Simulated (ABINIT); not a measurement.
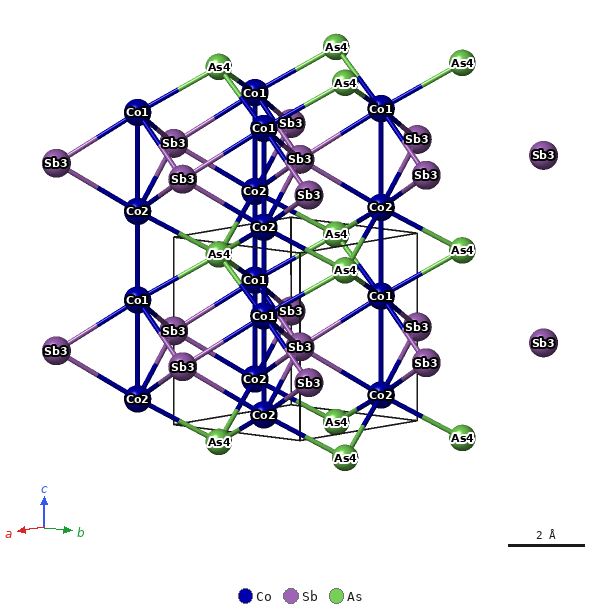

**Figure 1.** The input geometry (ball-and-stick view of the cell of the calculation, repeated 2 × 2 × 2, seen at an oblique angle; atoms are numbered from 1 in the order of the input). An atom can appear more than once, as a periodic image. Near neighbours in the periodic cell (some may lie outside the picture): Co has 3 As at 2.47 Å, 2 Co at 2.42 to 2.70 Å and 3 Sb at 2.54 Å; Sb has 6 Co at 2.54 Å; As has 6 Co at 2.47 Å.

**Hubbard response calculation, with input and output: Co2SbAs (part 1 of 4)**

- system: Co2SbAs (P-6m2, 4 atoms in the cell)
- method: Kohn-Sham DFT of a periodic cell, LDA, DFT+U, JTH PAW LDA v2.0 sp, spin-polarised (ABINIT 10.8.3)

The structure derives from a Materials Project entry.

### Input
```
ndtset 3

pp_dirpath "./"
pseudos "Co.LDA_PW-JTH.xml, Sb.LDA_PW-JTH_sp.xml, As.LDA_PW-JTH_sp.xml"

structure "poscar:POSCAR"
natom 4

ecut 26.0
pawecutdg 48.0

kptopt 2
ngkpt 4 4 2
nshiftk 1
shiftk 0.0 0.0 0.0

ixc 7

nband 28
occopt 3
tsmear 0.05 eV

nsppol 2
spinat
     0.0000000000     0.0000000000     2.0000000000
     0.0000000000     0.0000000000     2.0000000000
     0.0000000000     0.0000000000     0.0000000000
     0.0000000000     0.0000000000     0.0000000000
nsym 1

usepawu 1
lpawu 2 -1 -1
upawu 0.0 0.0 0.0 eV
jpawu 0.0 0.0 0.0 eV
dmatpuopt 1

nstep 120
tolvrs 1.0e-9

prteig 0
prtebands 0
prtden 0
prtwf 0

irdwfk 1
macro_uj 1
pawujat 1
pawujv1 -0.1 eV
pawujv2 0.05 eV
pawujv3 0.1 eV
```

### File POSCAR
```
Co2SbAs
1.0
    3.7262440358      0.0000000000      0.0000000000
   -1.8631220179      3.2270219957      0.0000000000
    0.0000000000      0.0000000000      5.1286470000
Co Sb As
2 1 1
Direct
    0.6666666667      0.3333333333      0.7636640000  Co
    0.6666666667      0.3333333333      0.2363360000  Co
    0.0000000000      0.0000000000      0.5000000000  Sb
    0.3333333333      0.6666666667      0.0000000000  As
```

### File gs.abi
```
pp_dirpath "./"
pseudos "Co.LDA_PW-JTH.xml, Sb.LDA_PW-JTH_sp.xml, As.LDA_PW-JTH_sp.xml"

structure "poscar:POSCAR"
natom 4

ecut 26.0
pawecutdg 48.0

kptopt 2
ngkpt 4 4 2
nshiftk 1
shiftk 0.0 0.0 0.0

ixc 7

nband 28
occopt 3
tsmear 0.05 eV

nsppol 2
spinat
     0.0000000000     0.0000000000     2.0000000000
     0.0000000000     0.0000000000     2.0000000000
     0.0000000000     0.0000000000     0.0000000000
     0.0000000000     0.0000000000     0.0000000000
nsym 1

usepawu 1
lpawu 2 -1 -1
upawu 0.0 0.0 0.0 eV
jpawu 0.0 0.0 0.0 eV
dmatpuopt 1

nstep 120
tolvrs 1.0e-9

prteig 0
prtebands 0
prtden 0
```

Hardware: 1 thread of Arm Neoverse V1, 24 GiB of memory available, shared host.

Command:
```bash
abinit gs.abi > log 2>&1
ln -s gso_WFK runi_DS1_WFK
ln -s gso_WFK runi_DS2_WFK
ln -s gso_WFK runi_DS3_WFK
abinit run.abi > log 2>&1
lruj runo_DS1_LRUJ.nc runo_DS2_LRUJ.nc runo_DS3_LRUJ.nc > lruj.log 2>&1
```

### Output
```
.Version 10.8.3 of ABINIT
 DATASET    1 : space group P1 (#  1); Bravais aP (primitive triclinic)
================================================================================
 Values of the parameters that define the memory need for DATASET  1.
     intxc =       0    ionmov =       0      iscf =      17    lmnmax =      18
     lnmax =       6     mgfft =      48  mpssoang =       3    mqgrid =    3023
     natom =       4  nloc_mem =       2    nspden =       2   nspinor =       1
    nsppol =       2      nsym =       1    n1xccc =       1    ntypat =       3
    occopt =       3   xclevel =       1
       mpw =        2654          nfft =       62208          nkpt =          20
 PAW method is used; the additional fine FFT grid is defined by:
   mgfftf=        64    nfftf =    129600
================================================================================
================================================================================

 DATASET    2 : space group P1 (#  1); Bravais aP (primitive triclinic)
================================================================================
 Values of the parameters that define the memory need for DATASET  2.
     intxc =       0    ionmov =       0      iscf =      17    lmnmax =      18
     lnmax =       6     mgfft =      48  mpssoang =       3    mqgrid =    3023
     natom =       4  nloc_mem =       2    nspden =       2   nspinor =       1
    nsppol =       2      nsym =       1    n1xccc =       1    ntypat =       3
    occopt =       3   xclevel =       1
       mpw =        2654          nfft =       62208          nkpt =          20
 PAW method is used; the additional fine FFT grid is defined by:
   mgfftf=        64    nfftf =    129600
================================================================================
================================================================================

 DATASET    3 : space group P1 (#  1); Bravais aP (primitive triclinic)
================================================================================
 Values of the parameters that define the memory need for DATASET  3.
     intxc =       0    ionmov =       0      iscf =      17    lmnmax =      18
     lnmax =       6     mgfft =      48  mpssoang =       3    mqgrid =    3023
     natom =       4  nloc_mem =       2    nspden =       2   nspinor =       1
    nsppol =       2      nsym =       1    n1xccc =       1    ntypat =       3
    occopt =       3   xclevel =       1
       mpw =        2654          nfft =       62208          nkpt =          20
 PAW method is used; the additional fine FFT grid is defined by:
   mgfftf=        64    nfftf =    129600
================================================================================
================================================================================

--------------------------------------------------------------------------------
------------- Echo of variables that govern the present computation ------------
--------------------------------------------------------------------------------
 -outvars: echo values of preprocessed input variables --------
            acell      1.0000000000E+00  1.0000000000E+00  1.0000000000E+00 Bohr
              amu      5.89332000E+01  1.21753000E+02  7.49215900E+01
         atvshift1      -0.00367   -0.00367   -0.00367   -0.00367   -0.00367
                        -0.00367   -0.00367   -0.00367   -0.00367   -0.00367
                         0.00000    0.00000    0.00000    0.00000    0.00000
                         0.00000    0.00000    0.00000    0.00000    0.00000
                         0.00000    0.00000    0.00000    0.00000    0.00000
                         0.00000    0.00000    0.00000    0.00000    0.00000
                         0.00000    0.00000    0.00000    0.00000    0.00000
                         0.00000    0.00000    0.00000    0.00000    0.00000
         atvshift2       0.00184    0.00184    0.00184    0.00184    0.00184
                         0.00184    0.00184    0.00184    0.00184    0.00184
                         0.00000    0.00000    0.00000    0.00000    0.00000
                         0.00000    0.00000    0.00000    0.00000    0.00000
                         0.00000    0.00000    0.00000    0.00000    0.00000
                         0.00000    0.00000    0.00000    0.00000    0.00000
                         0.00000    0.00000    0.00000    0.00000    0.00000
                         0.00000    0.00000    0.00000    0.00000    0.00000
         atvshift3       0.00367    0.00367    0.00367    0.00367    0.00367
                         0.00367    0.00367    0.00367    0.00367    0.00367
                         0.00000    0.00000    0.00000    0.00000    0.00000
                         0.00000    0.00000    0.00000    0.00000    0.00000
                         0.00000    0.00000    0.00000    0.00000    0.00000
                         0.00000    0.00000    0.00000    0.00000    0.00000
                         0.00000    0.00000    0.00000    0.00000    0.00000
                         0.00000    0.00000    0.00000    0.00000    0.00000
           diemix      4.50000000E-01
        dmatpuopt           1
             ecut      2.60000000E+01 Hartree
           irdwfk           1
              ixc           7
           jdtset        1    2    3
           kptopt           2
         kptrlatt        4    0    0      0    4    0      0    0    2
          kptrlen      1.93834765E+01
            lpawu           2      -1      -1
         macro_uj        1
            natom           4
            nband          28
        natvshift        5
           ndtset           3
            ngfft          36      36      48
          ngfftdg          45      45      64
             nkpt          20
           nspden           2
           nsppol           2
            nstep         120
             nsym           1
           ntypat           3
           occopt           3
        pawecutdg      4.80000000E+01 Hartree
           pawujv1    -3.6749322176E-03 Hartree
           pawujv2     1.8374661088E-03 Hartree
           pawujv3     3.6749322176E-03 Hartree
           prtden           0
        prtebands           0
           prteig           0
            prtwf           0
            rprim      7.0415807060E+00  0.0000000000E+00  0.0000000000E+00
                      -3.5207903530E+00  6.0981877742E+00  0.0000000000E+00
                       0.0000000000E+00  0.0000000000E+00  9.6917382265E+00
          spgroup           1
           spinat      0.0000000000E+00  0.0000000000E+00  2.0000000000E+00
                       0.0000000000E+00  0.0000000000E+00  2.0000000000E+00
                       0.0000000000E+00  0.0000000000E+00  0.0000000000E+00
                       0.0000000000E+00  0.0000000000E+00  0.0000000000E+00
           tolvrs      1.00000000E-09
           tsmear      1.83746611E-03 Hartree
            typat      1  1  2  3
          usepawu           1
           useylm           1
           xangst      1.8631220181E+00  1.0756739985E+00  3.9165630826E+00
                       1.8631220181E+00  1.0756739985E+00  1.2120839174E+00
                       0.0000000000E+00  0.0000000000E+00  2.5643235000E+00
                      -1.8631231971E-10  2.1513479972E+00  0.0000000000E+00
            xcart      3.5207903533E+00  2.0327292578E+00  7.4012315810E+00
                       3.5207903533E+00  2.0327292578E+00  2.2905066455E+00
                       0.0000000000E+00  0.0000000000E+00  4.8458691132E+00
                      -3.5207925813E-10  4.0654585163E+00  0.0000000000E+00
             xred      6.6666666670E-01  3.3333333330E-01  7.6366400000E-01
                       6.6666666670E-01  3.3333333330E-01  2.3633600000E-01
                       0.0000000000E+00  0.0000000000E+00  5.0000000000E-01
                       3.3333333330E-01  6.6666666670E-01  0.0000000000E+00
            znucl       27.00000   51.00000   33.00000

================================================================================

 chkinp: Checking input parameters for consistency, jdtset=   1.

 chkinp: Checking input parameters for consistency, jdtset=   2.

 chkinp: Checking input parameters for consistency, jdtset=   3.

================================================================================
== DATASET  1 ==================================================================

--- !DatasetInfo
iteration_state: {dtset: 1, }
dimensions: {natom: 4, nkpt: 20, mband: 28, nsppol: 2, nspinor: 1, nspden: 2, mpw: 2654, }
cutoff_energies: {ecut:  26.0, pawecutdg:  48.0, }
electrons: {nelect:   4.40000000E+01, charge:   0.00000000E+00, occopt:   3.00000000E+00, tsmear:   1.83746611E-03, }
meta: {optdriver: 0, ionmov: 0, optcell: 0, iscf: 17, paral_kgb: 0, }
...

 Exchange-correlation functional for the present dataset will be:
  LDA: Perdew-Wang 92 LSD fit to Ceperley-Alder data - ixc=7
  J.P.Perdew and Y.Wang, PRB 45, 13244 (1992)

 Real(R)+Recip(G) space primitive vectors, cartesian coordinates (Bohr,Bohr^-1):
 R(1)=  7.0415807  0.0000000  0.0000000  G(1)=  0.1420136  0.0819916  0.0000000
 R(2)= -3.5207904  6.0981878  0.0000000  G(2)=  0.0000000  0.1639831  0.0000000
 R(3)=  0.0000000  0.0000000  9.6917382  G(3)=  0.0000000  0.0000000  0.1031807
 Unit cell volume ucvol=  4.1617178E+02 bohr^3
 Angles (23,13,12)=  9.00000000E+01  9.00000000E+01  1.20000000E+02 degrees

 Coarse grid specifications (used for wave-functions):

 getcut: wavevector=  0.0000  0.0000  0.0000  ngfft=  36  36  48
         ecut(hartree)=     26.000   => boxcut(ratio)=   2.15768

 Fine grid specifications (used for densities):

 getcut: wavevector=  0.0000  0.0000  0.0000  ngfft=  45  45  64
         ecut(hartree)=     48.000   => boxcut(ratio)=   2.00353

--- Pseudopotential description ------------------------------------------------
- pspini: atom type   1  psp file is ./Co.LDA_PW-JTH.xml
 Pseudopotential format is: paw10
 basis_size (lnmax)=  6 (lmn_size= 18), orbitals=   0   0   1   1   2   2
 Spheres core radius: rc_sph= 2.10903434
 Shapefunction is SIN type: shapef(r)=[sin(pi*r/rshp)/(pi*r/rshp)]**2
 Radius for shape functions =  1.60384542
 Compensation charge density is not taken into account in XC energy/potential

- pspini: atom type   2  psp file is ./Sb.LDA_PW-JTH_sp.xml
 Pseudopotential format is: paw10
 basis_size (lnmax)=  4 (lmn_size=  8), orbitals=   0   0   1   1
 Spheres core radius: rc_sph= 2.30676011
 Shapefunction is SIN type: shapef(r)=[sin(pi*r/rshp)/(pi*r/rshp)]**2
 Radius for shape functions =  2.10122246
 Compensation charge density is not taken into account in XC energy/potential

- pspini: atom type   3  psp file is ./As.LDA_PW-JTH_sp.xml
 Pseudopotential format is: paw10
 basis_size (lnmax)=  4 (lmn_size=  8), orbitals=   0   0   1   1
 Spheres core radius: rc_sph= 2.10391912
 Shapefunction is BESSEL type: shapef(r,l)=aa(1,l)*jl(q(1,l)*r)+aa(2,l)*jl(q(2,l)*r)
 Radius for shape functions =  1.80731519
 Compensation charge density is not taken into account in XC energy/potential

   1.10446881E+04                                ecore*ucvol(ha*bohr**3)
--------------------------------------------------------------------------------

-inwffil : will read wavefunctions from disk file runi_DS1_WFK

 ******************************************
 DFT+U Method used: FLL
 ******************************************

================================================================================

--- !BeginCycle
iteration_state: {dtset: 1, }
solver: {iscf: 17, nstep: 120, nline: 4, wfoptalg: 10, }
tolerances: {tolvrs: 1.00E-09, }
...

     iter   Etot(hartree)      deltaE(h)  residm     nres2   difmagsph maxmagsph
 ETOT  1  -305.39714562317    -3.054E+02 4.712E-05 2.381E-01 1.537E-05 1.537E-05
 ETOT  2  -305.39965428333    -2.509E-03 1.454E-04 7.310E+00 1.790E-06 1.522E-05
 ETOT  3  -305.39693228571     2.722E-03 1.842E-03 4.365E-02 9.069E-06 1.969E-05
 ETOT  4  -305.39704364393    -1.114E-04 1.579E-04 4.337E-04 9.458E-06 1.397E-05
 ETOT  5  -305.39704474340    -1.099E-06 7.714E-05 4.260E-04 9.812E-07 1.298E-05
 ETOT  6  -305.39704462484     1.186E-07 1.497E-04 1.956E-04 1.048E-06 1.194E-05
 ETOT  7  -305.39704451829     1.066E-07 1.142E-04 1.462E-05 2.547E-07 1.168E-05
 ETOT  8  -305.39704452125    -2.958E-09 1.141E-04 1.838E-06 9.108E-07 1.091E-05
 ETOT  9  -305.39704451918     2.065E-09 9.457E-05 9.481E-07 3.754E-07 1.054E-05
 ETOT 10  -305.39704451918     4.377E-12 8.528E-05 3.862E-08 5.458E-07 9.991E-06
 ETOT 11  -305.39704451920    -2.058E-11 9.036E-05 4.228E-09 5.973E-07 9.396E-06
 ETOT 12  -305.39704451920     3.467E-12 8.070E-05 2.169E-09 5.649E-07 8.833E-06
 ETOT 13  -305.39704451920     2.842E-13 8.745E-05 2.019E-10 2.859E-07 8.547E-06

 At SCF step   13       nres2   =  2.02E-10 < tolvrs=  1.00E-09 =>converged.

 Cartesian components of stress tensor (hartree/bohr^3)
  sigma(1 1)=  2.56944537E-04  sigma(3 2)= -2.65210980E-12
  sigma(2 2)=  2.56944522E-04  sigma(3 1)= -4.20526316E-12
  sigma(3 3)=  3.25798926E-04  sigma(2 1)= -1.33278482E-12

--- !ResultsGS
iteration_state: {dtset: 1, }
comment   : Summary of ground state results
lattice_vectors:
- [  7.0415807,   0.0000000,   0.0000000, ]
- [ -3.5207904,   6.0981878,   0.0000000, ]
- [  0.0000000,   0.0000000,   9.6917382, ]
lattice_lengths: [   7.04158,    7.04158,    9.69174, ]
lattice_angles: [ 90.000,  90.000, 120.000, ] # degrees, (23, 13, 12)
lattice_volume:   4.1617178E+02
convergence: {deltae:  2.842E-13, res2:  2.019E-10, residm:  8.745E-05, diffor: null, }
etotal    :  -3.05397045E+02
entropy   :   0.00000000E+00
fermie    :  -1.28592949E-01
cartesian_stress_tensor: # hartree/bohr^3
- [  2.56944537E-04,  -1.33278482E-12,  -4.20526316E-12, ]
- [ -1.33278482E-12,   2.56944522E-04,  -2.65210980E-12, ]
- [ -4.20526316E-12,  -2.65210980E-12,   3.25798926E-04, ]
pressure_GPa:  -8.2348E+00
xred      :
- [  6.6667E-01,   3.3333E-01,   7.6366E-01, Co]
- [  6.6667E-01,   3.3333E-01,   2.3634E-01, Co]
- [  0.0000E+00,   0.0000E+00,   5.0000E-01, Sb]
- [  3.3333E-01,   6.6667E-01,   0.0000E+00, As]
cartesian_forces: # hartree/bohr
- [  2.13689931E-10,   7.00103764E-10,   7.55837106E-03, ]
- [ -9.27189888E-10,   1.46422993E-09,  -7.66851195E-03, ]
- [  8.08336261E-11,  -7.84075530E-10,   1.86373323E-04, ]
- [  6.32666331E-10,  -1.38025817E-09,  -7.62324386E-05, ]
force_length_stats: {min:   7.62324387E-05, max:   7.66851195E-03, mean:   3.87237219E-03, }
...

 Integrated electronic and magnetization densities in atomic spheres:
 ------------------------------------------------------------------------------------------------------------
 Radius=ratsph(iatom), smearing ratsm=  0.0000. Diff(up-dn)=approximate z local magnetic moment.
    Atom    Radius    up_density   dn_density  Total(up+dn)  Diff(up-dn)
    1 Co   2.10903     7.833765     7.833756     15.667521     0.000008
    2 Co   2.10903     7.830370     7.830361     15.660732     0.000009
    3 Sb   2.30676     1.197314     1.197314      2.394628    -0.000000
    4 As   2.10392     1.341146     1.341146      2.682292     0.000000
 ------------------------------------------------------------------------------------------------------------
  Sum:                18.202595    18.202578     36.405173     0.000017
 Total magnetization (from the atomic spheres):                0.000017
 Total magnetization (exact up - dn):                          0.000018

 ---------- DFT+U DATA ---------------------------------------------------

 ====== For Atom     1, occupations for correlated orbitals. lpawu =   2

 Atom   1. Occ. for lpawu and for spin  1 =   3.14734
 Atom   1. Occ. for lpawu and for spin  2 =   3.14733
 => On atom   1,  local Mag. for lpawu is       -0.000007
```
